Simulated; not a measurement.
Run report: Gd$_{2}$CuO$_{4}$, single-point calculation (part 1 of 2)

- system: Gd$_{2}$CuO$_{4}$ (7 atoms in the cell)
- method: DFT, PBE, plane waves, PAW, spin-polarised

The structure derives from an entry of the Crystallography Open Database. Figures and captions count atoms from 1; the log counts them from 0 in places.

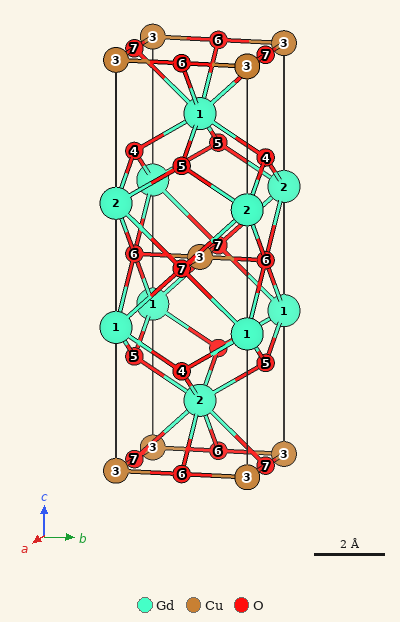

*The structure as given in the input (ball-and-stick view of the cell 2 times as large as that of the calculation, set on its symmetry axes, seen slightly off an axis; atoms are numbered from 1 in the order of the input).*

Summary:

| quantity | value |
| --- | --- |
| outcome | converged |
| space group (tolerance 0.01 Å) | I4/mmm (139) |
| electrons treated | 79 |
| free energy | −27567.7916 eV |
| Fermi energy | 12.066 eV |
| net moment of the cell | 0.00 μB |
| integrated absolute moment | 13.96 μB |
| pressure | 0.00 GPa |
| largest force (length of the vector) | 0.001 eV/Å |
| hardware | 4 threads of Arm Neoverse V1, 24 GiB of memory available, shared host |
| wall time | 81 s (CPU time 5.3 min) |
| peak memory | 1 GiB |

Settings chosen away from the usual ones: scf.occupations.method = "gaussian", scf.occupations.width = 0.05.

Input:
```yaml
crystal:
  lattice:
    - [-1.9539784859, 1.9539784859, 5.9868099244]
    - [1.9539784859, -1.9539784859, 5.9868099244]
    - [1.9539784859, 1.9539784859, -5.9868099244]
  atoms:
    - { symbol: Gd, position: [0.3489788452, 0.3489788452, 0.0], spin: 7.0 }
    - { symbol: Gd, position: [0.6510211496, 0.6510211496, 0.0], spin: -7.0 }
    - { symbol: Cu, position: [3.77e-08, 3.77e-08, 0.0], spin: 1.0 }
    - { symbol: O, position: [0.7499999864, 0.2499999864, 0.5] }
    - { symbol: O, position: [0.2499999864, 0.7499999864, 0.5] }
    - { symbol: O, position: [0.4999999974, -2.6e-09, 0.5] }
    - { symbol: O, position: [-2.6e-09, 0.4999999974, 0.5] }
basis:
  ecutwfc: 420
  ecutrho_ratio: 4
kpoints:
  mp_grid: { grid: [10, 10, 10] }
hamiltonian:
  xc: pbe
scf:
  occupations: { method: gaussian, width: 0.05 }
output:
  forces: true
  stress: true
  write_density: true
  write_potential: true
  elf: true
  volumetric_format: npy
magnetization:
  spin_polarized: true
```

Launched with:
```bash
dft run input.yaml --threads 4 --pin off --max-ram 8192MiB --backend cpu --events-out ev --progress --plain --runs-dir out
```

What the program printed:
```
basis.fft_grid_basis auto: the FFT boxes are laid along the combinations [[1, -1, 0], [0, 1, 0], [1, 0, 1]] of the cell's own vectors, 5.527, 6.594 and 3.908 Å long. The dense box has 40×45×27 points. Along the cell's own vectors, as sized, it would have 45×45×45, 1.88 times as many. Of the 8 symmetry operations that the crystal satisfies within crystal.symmetry.tolerance (time reversal apart; of a slab, those that keep its plane) the dense box along the cell's own vectors carries 8, and the one as laid loses 7 of those. basis.fft_grid_basis: typed keeps the cell's own vectors: state it where this run's energies or levels are differenced outside the engine with another run's, or held beside a run that keeps those vectors. Those combinations have planes normal to reciprocal vector 3, as the cell's own vectors have. Each planar average written beside output.write_density, output.write_potential has a row for each plane of the box: 27. The volumetric files lie along those combinations, not along the cell's own vectors: a cube or XSF file states them, and fields.json those of NumPy files.
Engine: dft, aarch64-unknown-linux-gnu
Pseudopotentials: kind: paw
Pseudopotential: Gd, paw, valence charge 18, recommended cutoff 420 eV (normal), Gd.paw
Pseudopotential: Cu, paw, valence charge 19, recommended cutoff 420 eV (normal), Cu.paw
Pseudopotential: O, paw, valence charge 6, recommended cutoff 420 eV (normal), O.paw
Functional definition: PBE
  parameter kappa = 0.804
  parameter beta = 0.06672455060314922
  exchange = pbe_x(kappa = kappa, mu = beta*pi^2/3)
  correlation = pbe_c(beta = beta)
Crystal: 7 atoms, lattice volume = 91.431 Å³
Basis set: ecut = 420 eV, 1793 PW (Γ), FFT grids on a1−a2, a2, a1+a3, exchange–correlation on 80×90×54 points (8 copies of the dense FFT grid, shifted against one another)
Bands: 57, of which v1, the nominal top of the filled ones, is band 40 counted from 1 (39 counted from 0)
Symmetry: 8 space group operations
Space group: I4mm (ITA 107), of the structure as read, at distance tolerance 4.5e-5 Å
Magnetic group: BNS 107.227 (UNI 887), of the structure as read, at distance tolerance 4.5e-5 Å
k-points: 102 of 1000 (time reversal used)
Non-local potential: Gd, projectors of the file, l = 0: 3, l = 1: 2, l = 2: 2, l = 3: 3
Non-local potential: Cu, projectors of the file, l = 0: 3, l = 1: 2, l = 2: 3, l = 3: 1
Non-local potential: O, projectors of the file, l = 0: 2, l = 1: 2, l = 2: 1
PAW form: soft (Blöchl's): semilocal exchange-correlation on the pseudo side does not see the compensation charge
PAW one-centre angular grid: Gd, 590 points (default); XC on 64 Gauss nodes
PAW one-centre angular grid: Cu, 590 points (default); XC on 64 Gauss nodes
PAW one-centre angular grid: O, 110 points (default); XC on 64 Gauss nodes
Initial density: superposition of atomic densities (chi_scale 0.1, normalization cell, long waves kept (reshape's long-wave potential 0.04 eV rms))
Starting moments: Σ|m| = 15 μB on 3 of 7 sites
Initial wavefunctions: pseudopotential atomic-orbital guess
Functional: x = pbe(κ = 0.804, μ = 0.2195149727645171), c = pbe(β = 0.06672455060314922)
SCF iter   1: F=—  HF=-27571.963246 eV  |F-HF|=—  |Δ(HF+E_count)|=         —  Δρ=1.18e-1 (↑1.17e-1 ↓1.18e-1)  dr2=5.44e1  dr2_m=1.42e-1  M=0.143 μB ∫|m|=13.584 μB  β_m=0.30  ethr=3.10e-3  ⟨swp⟩=5.2  Hψ=36789  notcnv=0  defer=1002
Mixer restart at iter 1: flushing history
preconditioner: auto → Kerker (q_TF=auto, 2.663 Å⁻¹)  [metal: Δε(μ)=0.001 eV  Ē_g=11.705 eV  σ=0.050 eV  W_gap=0.01  n_scr=32 (ndim 8)  ℏωp=31.8 eV  f_vac=0.000  D(μ)=15.52/eV (n_scr^D=278)]
spin=Collinear: Kerker preconditioning applied to the charge; magnetization (m = ρ↑ − ρ↓) channel mixes plain (no charge-response kernel on spin).
SCF iter   2: F=—  HF=-27569.842892 eV  |F-HF|=—  |Δ(HF+E_count)|=    2.12e0  Δρ=5.79e-2 (↑5.79e-2 ↓5.77e-2)  dr2=7.70e0  dr2_m=2.83e-1  M=0.018 μB ∫|m|=13.744 μB  β_m=0.27  ethr=3.10e-3  ⟨swp⟩=3.1  Hψ=30166  notcnv=0  defer=1326
preconditioner: auto → Resta (q_TF=auto, 2.663 Å⁻¹)  ε∞=8.1  [insulator: Δε(μ)=0.255 eV  Ē_g=11.904 eV  σ=0.050 eV  W_gap=0.54  n_scr=32 (ndim 8)  ℏωp=31.8 eV  f_vac=0.000  D(μ)=0.85/eV (n_scr^D=2)  ε∞_Penn≈8.1]
spin=Collinear: Resta preconditioning applied to the charge; magnetization (m = ρ↑ − ρ↓) channel mixes plain (no charge-response kernel on spin).
SCF iter   3: F=—  HF=-27567.931132 eV  |F-HF|=—  |Δ(HF+E_count)|=    1.91e0  Δρ=2.56e-2 (↑2.56e-2 ↓2.29e-2)  dr2=2.48e0  dr2_m=2.02e-1  M=0.037 μB ∫|m|=13.759 μB  β_m=0.37  ethr=3.10e-3  ⟨swp⟩=2.5  Hψ=23294  notcnv=0  defer=1954
SCF iter   4: F=—  HF=-27567.647872 eV  |F-HF|=—  |Δ(HF+E_count)|=   2.83e-1  Δρ=1.62e-2 (↑1.62e-2 ↓1.49e-2)  dr2=1.05e0  dr2_m=9.33e-2  M=0.024 μB ∫|m|=13.811 μB  β_m=0.52  ethr=3.10e-3  ⟨swp⟩=3.4  Hψ=17442  notcnv=0  defer=1915
SCF iter   5: F=—  HF=-27567.738951 eV  |F-HF|=—  |Δ(HF+E_count)|=   9.11e-2  Δρ=6.02e-3 (↑6.02e-3 ↓5.75e-3)  dr2=1.22e-1  dr2_m=3.23e-3  M=0.005 μB ∫|m|=13.907 μB  β_m=0.65  ethr=1.33e-3  ⟨swp⟩=3.0  Hψ=22467  notcnv=0  defer=1878
SCF iter   6: F=—  HF=-27567.793748 eV  |F-HF|=—  |Δ(HF+E_count)|=   5.48e-2  Δρ=4.03e-3 (↑3.89e-3 ↓4.03e-3)  dr2=3.79e-2  dr2_m=4.52e-4  M=0.003 μB ∫|m|=13.946 μB  β_m=0.76  ethr=1.54e-4  ⟨swp⟩=3.2  Hψ=19291  notcnv=0  defer=1810
SCF iter   7: F=—  HF=-27567.792636 eV  |F-HF|=—  |Δ(HF+E_count)|=   1.11e-3  Δρ=1.50e-3 (↑1.36e-3 ↓1.50e-3)  dr2=7.50e-3  dr2_m=4.75e-5  M=0.003 μB ∫|m|=13.960 μB  β_m=0.67  ethr=4.80e-5  ⟨swp⟩=2.4  Hψ=17875  notcnv=0  defer=1810
SCF iter   8: F=—  HF=-27567.791317 eV  |F-HF|=—  |Δ(HF+E_count)|=   1.32e-3  Δρ=6.58e-4 (↑5.46e-4 ↓6.58e-4)  dr2=1.18e-3  dr2_m=4.26e-5  M=0.003 μB ∫|m|=13.960 μB  β_m=0.84  ethr=9.49e-6  ⟨swp⟩=2.0  Hψ=20415  notcnv=0  defer=1810
SCF iter   9: F=—  HF=-27567.791546 eV  |F-HF|=—  |Δ(HF+E_count)|=   2.29e-4  Δρ=1.36e-4 (↑1.36e-4 ↓1.15e-4)  dr2=5.30e-5  dr2_m=1.06e-6  M=0.002 μB ∫|m|=13.957 μB  β_m=0.85  ethr=1.49e-6  ⟨swp⟩=2.0  Hψ=18917  notcnv=0  defer=1810
SCF iter  10: F=—  HF=-27567.791560 eV  |F-HF|=—  |Δ(HF+E_count)|=   1.38e-5  Δρ=9.60e-5 (↑9.60e-5 ↓7.91e-5)  dr2=1.50e-5  dr2_m=1.17e-6  M=0.001 μB ∫|m|=13.957 μB  β_m=0.81  ethr=6.70e-8  ⟨swp⟩=2.0  Hψ=19163  notcnv=0  defer=1804
SCF iter  11: F=—  HF=-27567.791561 eV  |F-HF|=—  |Δ(HF+E_count)|=   9.76e-7  Δρ=3.48e-5 (↑3.48e-5 ↓3.34e-5)  dr2=3.33e-6  dr2_m=3.74e-7  M=0.001 μB ∫|m|=13.956 μB  β_m=0.86  ethr=1.90e-8  ⟨swp⟩=2.0  Hψ=17464  notcnv=0  defer=1804
SCF iter  12: F=—  HF=-27567.791562 eV  |F-HF|=—  |Δ(HF+E_count)|=   1.36e-6  Δρ=2.08e-5 (↑2.08e-5 ↓2.01e-5)  dr2=8.30e-7  dr2_m=1.40e-7  M=0.001 μB ∫|m|=13.956 μB  β_m=0.77  ethr=4.22e-9  ⟨swp⟩=2.0  Hψ=18305  notcnv=0  defer=1804
SCF iter  13: F=—  HF=-27567.791562 eV  |F-HF|=—  |Δ(HF+E_count)|=   2.78e-7  Δρ=1.43e-5 (↑1.43e-5 ↓8.38e-6)  dr2=1.76e-7  dr2_m=8.29e-8  M=0.001 μB ∫|m|=13.956 μB  β_m=0.88  ethr=1.05e-9  ⟨swp⟩=2.0  Hψ=18877  notcnv=0  defer=1804
SCF iter  14: F=—  HF=-27567.791562 eV  |F-HF|=—  |Δ(HF+E_count)|=   1.04e-7  Δρ=1.53e-5 (↑7.70e-6 ↓1.53e-5)  dr2=2.94e-7  dr2_m=1.58e-8  M=0.000 μB ∫|m|=13.956 μB  β_m=0.71  ethr=2.22e-10  ⟨swp⟩=2.0  Hψ=19694  notcnv=0  defer=1804
SCF iter  15: F=-27567.791562 eV  HF=-27567.791562 eV  |F-HF|=7.23e-8  |Δ(HF+E_count)|=   6.15e-8  Δρ=8.58e-6 (↑8.58e-6 ↓3.39e-6)  dr2=8.02e-8  dr2_m=8.39e-9  M=0.000 μB ∫|m|=13.956 μB  ethr=1.27e-10  ⟨swp⟩=14.8  Hψ=93295  notcnv=0
SCF 1 converged in 15 iterations: F = -27567.791562 eV  dr2 = 8.02e-8
  greatest PAW one-centre occupation: 1.000 electrons in one spin orbital (limit 2), on the Cu atom at site 2 (counted from 0), in its partial waves of l = 0
```

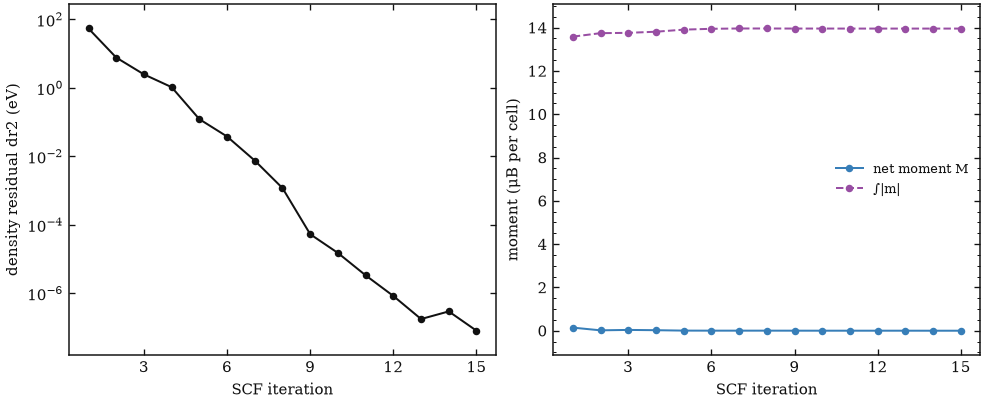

*Convergence of the self-consistent field: density residual dr2 and magnetic moment against the SCF iteration.*

The residual falls almost steadily, with no more than small rises. The net moment goes from 0.1 to 0.0 μB per cell.

```
SCF converged after 15 iterations
Magnetization: 0.0002 μB (39.5001 up, 39.4999 down)
Absolute magnetization: 13.9569 μB (∫|ρ↑−ρ↓|, with the PAW one-centre terms)
Spin contamination: 7.0054 ħ² per cell (⟨S²⟩ above its minimum at these occupations)
Per-site moments (μB) at R_I (Å): [(6.782563823983815, 0.942684566173495), (-6.782563508685235, 0.9426845098230273), (0.000126657781652401, 0.8060161254337745), (9.764749820804702e-7, 0.9426845098230273), (9.764749824431411e-7, 0.9426845098230273), (1.4886628407002568e-5, 0.8060161254337745), (1.4886628407025937e-5, 0.8060161254337745)]
Free energy (F): -27567.791562 eV
Harris-Foulkes:  -27567.791562 eV  (|F-HF|=7.23e-8)
Internal energy: -27567.790288 eV  (E = F + TS)
E sigma→0 (E₀):  -27567.790925 eV
Entropy (-TS):   -0.001274 eV (-0.182 meV/atom)
Fermi energy:    12.065942 eV
--- Per-component energies (eV) ---
  E_band       = -329.588410
  E_kinetic    = 1806.653901
  E_local      = -9792.080176  (includes V_loc(G=0)·N_el)
  E_nonlocal   = 1159.648551
  E_hartree    = 4148.122286
  E_xc         = -854.473431
  E_vxc        = -1002.266693  (∫ρ·V_xc dr)
  E_paw        = -15191.617375  (= ΣΔE_a)
  E_vpaw       = -797.822056  (= ΣTr[D̂ρ^β])
  E_aug_tail   = 0.010132  (compensation charges beyond the density's cutoff)
  E_ewald      = -8844.054176
  E_smearing   = -0.001274  (= −TS)
  E_closure    = 0.000000  (closes the sum)
  Σ components = -27567.791562   (vs F -27567.791562, Δ=0.00e0)
--- Forces (eV/Å), atoms counted from 1 ---
  atom   1  Gd     0.00000000     0.00000000    -0.00116111
  atom   2  Gd    -0.00000000     0.00000000     0.00115541
  atom   3  Cu     0.00000000    -0.00000000     0.00000239
  atom   4  O      0.00000000     0.00000000     0.00000042
  atom   5  O     -0.00000000     0.00000000     0.00000042
  atom   6  O      0.00000000     0.00000000    -0.00000057
  atom   7  O      0.00000000     0.00000000    -0.00000057
  max |Σ_I F_I| component: 3.62e-6 eV/Å
```
